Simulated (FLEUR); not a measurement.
## Collinear magnetic orders of GdS with FLEUR

Does GdS prefer parallel or opposed moments?

Main program and level: FLEUR MaX-R8.1; LDA (VWN) with U = 4.02 eV, J = 0.7 eV on Gd f; all-electron FLAPW, Dirac cores, scalar-relativistic bands.

## (1) The starting structure

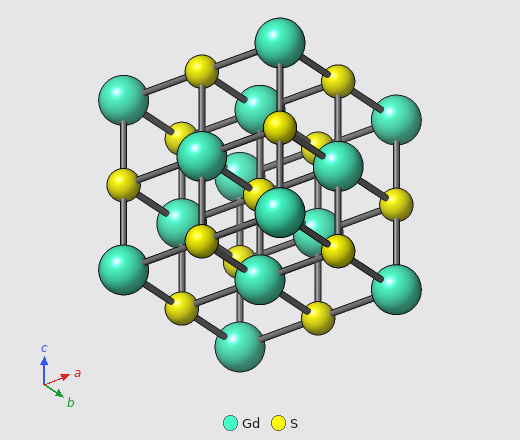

The starting structure, seen from a free direction (gadolinium teal, sulfur yellow). This picture shows the conventional cell, with its axes. Some periodic images of atoms are drawn too.

The cell comes from a database of computed structures and need not be the stable phase.

## (2) Start 1: ferro +

The parallel start comes first: it shows whether parallel moments hold. A Hubbard U acts on the open shell, since semilocal functionals spread its electrons too much.

The file n_mmp_mat seeds the f occupations with whole cubic orbitals by Hund's first rule, so that the U acts from the first pass. inpgen writes inp.xml from crystal.txt; cutoffs, mixing, functional, smearing and local orbitals are then set in the file. The k list default-1 (kpts.xml, not shown) is a Γ-centred 6×6×6 mesh; where the ranks do not divide the number of points, some are split in two of half the weight.

inp.xml

```
<?xml version="1.0" encoding="UTF-8" standalone="no"?>
<fleurInput fleurInputVersion="0.39">
   <comment>
      GdS
   </comment>
   <calculationSetup>
      <cutoffs Kmax="3.69" Gmax="11.1" GmaxXC="11.1" numbands="0"/>
      <scfLoop itmax="130" minDistance="0.0001" maxIterBroyd="15" imix="Anderson" alpha="0.05" precondParam="0.0" spinf="2.0" sdNocoIR="T"/>
      <coreElectrons ctail="T" frcor="F" kcrel="0" coretail_lmax="0"/>
      <xcFunctional name="vwn" relativisticCorrections="F"/>
      <magnetism jspins="2"/>
      <soc l_soc="F" theta="0.0" phi="0.0" spav="F"/>
      <expertModes spex="0" secvar="F"/>
      <geometryOptimization l_f="F" forcealpha="1.0" forcemix="BFGS" epsdisp="0.00001" epsforce="0.00001"/>
      <ldaU l_linMix="F" mixParam="0.05" spinf="1.0"/>
   </calculationSetup>
   <cell>
      <bzIntegration valenceElectrons="24.0" mode="hist" fermiSmearingEnergy="0.00293995">
         <kPointListSelection listName="default-1"/>
         <xi:include xmlns:xi="http://www.w3.org/2001/XInclude" href="kpts.xml"> </xi:include>
      </bzIntegration>
      <xi:include xmlns:xi="http://www.w3.org/2001/XInclude" href="sym.xml"> </xi:include>
      <bulkLattice scale="1.0">
         <bravaisMatrix>
            <row-1>    0.0000000000000000     5.2829153233779733     5.2829153233779733</row-1>
            <row-2>    5.2829153233779733     0.0000000000000000     5.2829153233779733</row-2>
            <row-3>    5.2829153233779733     5.2829153233779733     0.0000000000000000</row-3>
         </bravaisMatrix>
      </bulkLattice>
   </cell>
   <atomSpecies>
      <species name="Gadolinium7.000" element="Gd" atomicNumber="64">
         <mtSphere radius="2.8" gridPoints="925" logIncrement="0.014"/>
         <atomicCutoffs lmax="10" lnonsphr="8"/>
         <electronConfig flipSpins="F">
            <coreConfig>(1s1/2) (2s1/2) (2p1/2) (2p3/2) (3s1/2) (3p1/2) (3p3/2) (4s1/2) (3d3/2) (3d5/2) (4p1/2) (4p3/2) (4d3/2) (4d5/2)</coreConfig>
            <valenceConfig>(5s1/2) (5p1/2) (5p3/2) (6s1/2) (4f5/2) (4f7/2) (5d3/2) (5d5/2)</valenceConfig>
            <stateOccupation state="(4f5/2)" spinUp="2.5" spinDown="0.5"/>
            <stateOccupation state="(4f7/2)" spinUp="4.0" spinDown="0.0"/>
            <stateOccupation state="(5d3/2)" spinUp="0.4" spinDown="0.0"/>
            <stateOccupation state="(5d5/2)" spinUp="0.6" spinDown="0.0"/>
         </electronConfig>
         <energyParameters s="6" p="6" d="5" f="4"/>
         <ldaU l="3" U="4.02" J="0.7" l_amf="F"/>
         <lo type="SCLO" l="0" n="5" eDeriv="0"/>
         <lo type="SCLO" l="1" n="5" eDeriv="0"/>
      </species>
      <species name="Sulfur (S)" element="S" atomicNumber="16">
         <mtSphere radius="2.03" gridPoints="671" logIncrement="0.017"/>
         <atomicCutoffs lmax="8" lnonsphr="6"/>
         <electronConfig flipSpins="F">
            <coreConfig>(1s1/2) (2s1/2) (2p1/2) (2p3/2)</coreConfig>
            <valenceConfig>(3s1/2) (3p1/2) (3p3/2)</valenceConfig>
            <stateOccupation state="(3p1/2)" spinUp="0.666667" spinDown="0.666667"/>
            <stateOccupation state="(3p3/2)" spinUp="1.333333" spinDown="1.333333"/>
         </electronConfig>
         <energyParameters s="3" p="3" d="3" f="4"/>
      </species>
   </atomSpecies>
   <atomGroups>
      <atomGroup species="Gadolinium7.000">
         <relPos label="                   1">.0000000000 .0000000000 .0000000000</relPos>
         <force calculate="T" relaxXYZ="TTT"/>
      </atomGroup>
      <atomGroup species="Sulfur (S)">
         <relPos label="                   2">1.000/2.000 1.000/2.000 1.000/2.000</relPos>
         <force calculate="T" relaxXYZ="TTT"/>
      </atomGroup>
   </atomGroups>
   <output dos="F" band="F" slice="F">
      <bandDOS minEnergy="-.5*Htr" maxEnergy="0.5*Htr" sigma="0.015" storeEVData="T"/>
      <plotting iplot="0" polar="F">
         <plot TwoD="T" vec1="  1.0  0.0  0.0" vec2="  0.0  1.0  0.0" vec3="  0.0  0.0  1.0" zero="  0.0  0.0  0.0" file="plot"/>
      </plotting>
      <moessbauerParams electricFieldGradient="F" isomerShift="F" coreHyperfine="F" valenceHyperfine="F"/>
   </output>
</fleurInput>
```

crystal.txt

```
GdS
&input film=F cartesian=F /
0.00000000000  2.79559839630  2.79559839630
2.79559839630  0.00000000000  2.79559839630
2.79559839630  2.79559839630  0.00000000000
1.8897261246
1.0 1.0 1.0

2
64 0.00000000000  0.00000000000  0.00000000000 : 7.000
16 0.50000000000  0.50000000000  0.50000000000

&kpt div1=6 div2=6 div3=6 gamma=T /
```

Started as:

```bash
OMP_NUM_THREADS=1 inpgen -f crystal.txt > inpgen.log  # inp.xml is then edited as shown
OMP_NUM_THREADS=1 mpirun -n 4 fleur_MPI > fleur.log
```

What it wrote:

```text
Welcome to FLEUR        (www.flapw.de)
      MaX-Release 8.1          (www.max-centre.eu)

 ========== k-point set info ==========
 Selected k-point list: default-1
 k-point list type: mesh
 6 x 6 x 6
 Number of k points: 16

 ------------Calculation Setup---------------------------
 Number of MPI-tasks      :            4
 Number of PE/node        :            4
 Number of OMP-threads    :            1
 k-points in parallel     :            4
 pe's per k-point         :            1
 No of k-point loops      :            4
 Eigenvalue solver        :       lapack
 Number of basis functions:          274
 Approximate size of matrices (H+S) per k-point:         0.001 GB
 --------------------------------------------------------
 Iteration:     1   Distance:      22.12900114 me/bohr^3
 Iteration:     2   Distance:      21.04708532 me/bohr^3
 Iteration:     3   Distance:       6.84276228 me/bohr^3
 Iteration:     4   Distance:       4.79585173 me/bohr^3
 Iteration:     5   Distance:       2.65327989 me/bohr^3
 Iteration:     6   Distance:       1.29952076 me/bohr^3
 Iteration:     7   Distance:       0.69509252 me/bohr^3
 Iteration:     8   Distance:       0.26901918 me/bohr^3
 Iteration:     9   Distance:       0.22836425 me/bohr^3
 Iteration:    10   Distance:       0.05049931 me/bohr^3
 Iteration:    11   Distance:       0.04491461 me/bohr^3
 Iteration:    12   Distance:       0.00983975 me/bohr^3
 Iteration:    13   Distance:       0.00401547 me/bohr^3
 Iteration:    14   Distance:       0.00202118 me/bohr^3
 Iteration:    15   Distance:       0.00063149 me/bohr^3
 Iteration:    16   Distance:       0.00061301 me/bohr^3
 Iteration:    17   Distance:       0.00048932 me/bohr^3
 Iteration:    18   Distance:       0.00006425 me/bohr^3

 ********************************************************************
 Run finished successfully
 Stop message:
   all done
 ********************************************************************

--- out.xml (last complete iteration) ---
<iteration numberForCurrentRun="   18" overallNumber="   18">
         [... left out ...]
         <bandgap value="0.0456967387" units="eV"/>
         <sumValenceSingleParticleEnergies value="-3.2906268411" units="Htr"/>
         <FermiEnergy value="0.3705991751" units="Htr"/>
         <valenceDensity>
            <mtCharges spin="1">
               <mtCharge atomType="1" total="11.5719510" s="1.0688390" p="2.9969189" d="0.5192520" f="6.9806593"/>
               <mtCharge atomType="2" total="2.0137546" s="0.6877777" p="1.2973881" d="0.0271192" f="0.0012124"/>
            </mtCharges>
            <mtCharges spin="2">
               <mtCharge atomType="1" total="4.5646999" s="1.0620314" p="2.9747357" d="0.4157328" f="0.1058419"/>
               <mtCharge atomType="2" total="2.0442760" s="0.6920034" p="1.3266715" d="0.0244994" f="0.0009302"/>
            </mtCharges>
            <spinDependentCharge spin="1" total="15.5169956" interstitial="1.9312901" mtSpheres="13.5857055"/>
            <spinDependentCharge spin="2" total="8.4830044" interstitial="1.8740285" mtSpheres="6.6089759"/>
            <totalCharge value="24.0000000000"/>
         </valenceDensity>
         [... left out ...]
         <allElectronCharges>
            <spinDependentCharge spin="1" total="43.5169956" interstitial="1.9314057" mtSpheres="41.5855900"/>
            <spinDependentCharge spin="2" total="36.4830044" interstitial="1.8741454" mtSpheres="34.6088590"/>
            <totalCharge value="79.9999999879"/>
         </allElectronCharges>
         <magneticMomentsInMTSpheres units="muBohr">
            <globalMagMoment atomType="1" vec="0.00000   0.00000   7.00725"/>
            <localMagMoment atomType="1" vec="0.00000   0.00000   7.00725"/>
            <globalMagMoment atomType="2" vec="0.00000   0.00000  -0.03052"/>
            <localMagMoment atomType="2" vec="0.00000   0.00000  -0.03052"/>
         </magneticMomentsInMTSpheres>
         <moessbauerParams unitsHFF="kG" unitsIS="e/bohr^3" unitsEFG="Htr/bohr^2">
         </moessbauerParams>
         <totalEnergy value="   -11671.1918218844" units="Htr">
            <sumOfEigenvalues value="    -7156.8650603495">
               <coreElectrons value="-7153.5744335084"/>
               <valenceElectrons value="-3.2906268411"/>
            </sumOfEigenvalues>
            <densityCoulombPotentialIntegral value="-19492.0336511177"/>
            <densityEffectivePotentialIntegral value="-19846.6304763172"/>
            <chargeDenXCDenIntegral value="-267.3253167826"/>
            <FockExchangeEnergyValence value="0.0000000000"/>
            <FockExchangeEnergyCore value="0.0000000000"/>
            <atomTypeDependentContributions atomType="1">
               <electronNucleiInteractionDifferentMTs value="13838.0603586275"/>
               <MadelungTerm value="-30.5821215770"/>
            </atomTypeDependentContributions>
            <atomTypeDependentContributions atomType="2">
               <electronNucleiInteractionDifferentMTs value="469.9038836167"/>
               <MadelungTerm value="-9.4935173059"/>
            </atomTypeDependentContributions>
            <dftUCorrection value="-0.4247856164"/>
            <tkbTimesEntropy value="0.0004972092"/>
            <freeEnergy value="-11671.1923190936"/>
            <extrapolationTo0K value="-11671.1920704890"/>
         </totalEnergy>
         <ldaUDensityMatrix>
            <densityMatrixFor spin="1" atomType="1" uIndex="1" l="3" U="4.02000000" J="0.70000000">
               (+0.99810,+0.00000) (+0.00000,+0.00000) (+0.00000,+0.00000) (+0.00000,+0.00000) (+0.00179,+0.00000) (+0.00000,+0.00000) (+0.00000,+0.00000)
               (+0.00000,+0.00000) (+0.99531,+0.00000) (+0.00000,+0.00000) (+0.00000,+0.00000) (+0.00000,+0.00000) (+0.00048,+0.00000) (+0.00000,+0.00000)
               (+0.00000,+0.00000) (+0.00000,+0.00000) (+0.99718,+0.00000) (+0.00000,+0.00000) (+0.00000,+0.00000) (+0.00000,+0.00000) (+0.00179,+0.00000)
               (+0.00000,+0.00000) (+0.00000,+0.00000) (+0.00000,+0.00000) (+0.99948,+0.00000) (+0.00000,+0.00000) (+0.00000,+0.00000) (+0.00000,+0.00000)
               (+0.00179,+0.00000) (+0.00000,+0.00000) (+0.00000,+0.00000) (+0.00000,+0.00000) (+0.99718,+0.00000) (+0.00000,+0.00000) (+0.00000,+0.00000)
               (+0.00000,+0.00000) (+0.00048,+0.00000) (+0.00000,+0.00000) (+0.00000,+0.00000) (+0.00000,+0.00000) (+0.99531,+0.00000) (+0.00000,+0.00000)
               (+0.00000,+0.00000) (+0.00000,+0.00000) (+0.00179,+0.00000) (+0.00000,+0.00000) (+0.00000,+0.00000) (+0.00000,+0.00000) (+0.99810,+0.00000)
            </densityMatrixFor>
            <densityMatrixFor spin="2" atomType="1" uIndex="1" l="3" U="4.02000000" J="0.70000000">
               (+0.01737,+0.00000) (+0.00000,+0.00000) (+0.00000,+0.00000) (+0.00000,+0.00000) (+0.00654,+0.00000) (+0.00000,+0.00000) (+0.00000,+0.00000)
               (+0.00000,+0.00000) (+0.01034,+0.00000) (+0.00000,+0.00000) (+0.00000,+0.00000) (+0.00000,+0.00000) (-0.00142,+0.00000) (+0.00000,+0.00000)
               (+0.00000,+0.00000) (+0.00000,+0.00000) (+0.01399,+0.00000) (+0.00000,+0.00000) (+0.00000,+0.00000) (+0.00000,+0.00000) (+0.00654,+0.00000)
               (+0.00000,+0.00000) (+0.00000,+0.00000) (+0.00000,+0.00000) (+0.02244,+0.00000) (+0.00000,+0.00000) (+0.00000,+0.00000) (+0.00000,+0.00000)
               (+0.00654,+0.00000) (+0.00000,+0.00000) (+0.00000,+0.00000) (+0.00000,+0.00000) (+0.01399,+0.00000) (+0.00000,+0.00000) (+0.00000,+0.00000)
               (+0.00000,+0.00000) (-0.00142,+0.00000) (+0.00000,+0.00000) (+0.00000,+0.00000) (+0.00000,+0.00000) (+0.01034,+0.00000) (+0.00000,+0.00000)
               (+0.00000,+0.00000) (+0.00000,+0.00000) (+0.00654,+0.00000) (+0.00000,+0.00000) (+0.00000,+0.00000) (+0.00000,+0.00000) (+0.01737,+0.00000)
            </densityMatrixFor>
         </ldaUDensityMatrix>
         <ldaUDensityMatrixConvergence>
            <distance spin="1" distance="0.000000"/>
            <distance spin="2" distance="0.000000"/>
         </ldaUDensityMatrixConvergence>
         <densityConvergence units="me/bohr^3">
            <chargeDensity spin="1" distance="0.0000386933"/>
            <chargeDensity spin="2" distance="0.0000304378"/>
            <overallChargeDensity distance="0.0000642550"/>
            <spinDensity distance="0.0000268059"/>
         </densityConvergence>
      </iteration>
```

The job ended after 6.7 s (4 MPI ranks of Intel Xeon 6975P-C (Granite Rapids), shared host; peak memory 0.25 GiB).

Spin moment in the muffin-tin sphere by atom:

```
atom  spin moment in the muffin-tin sphere (μB)
 Gd1                                       7.01
  S2                                      -0.03
```

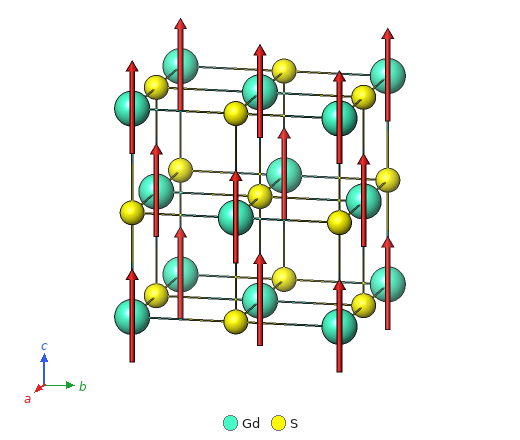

Spin moment in the muffin-tin sphere as arrows, the longest 7.01 μB. Up and down stand for the sign. Arrows give size and sign along the axis of quantisation, drawn up and down the page. Some periodic images of atoms are drawn too.

This step gave:

| Property | Result |
| --- | --- |
| free energy | -317589.3221 eV |
| program's band gap on this mesh (in a metal only a level spacing) | 0.04570 eV |
| magnetization | 7.034 μB |
| final state | ferromagnetic |

After 18 cycles the largest moment stands at 7.01 μB.

[end of part 1 of 2]

[Logs and program files are shortened in this print: banners, set-up blocks, solver, clock and traceback lines can be left out without a mark of their own.]

[Logs are printed without paths, hosts, clocks, repeated set-up lines and the standing remarks that a program may print on its own settings, such as how far it seeks lower states.]

[Hosts, paths, dates, database ids (printed as entryN), source tags and the programs' standing remarks are cut or masked in the printed files.]

[Where a cell is said to come from a database of computed structures, the database is the Materials Project.]
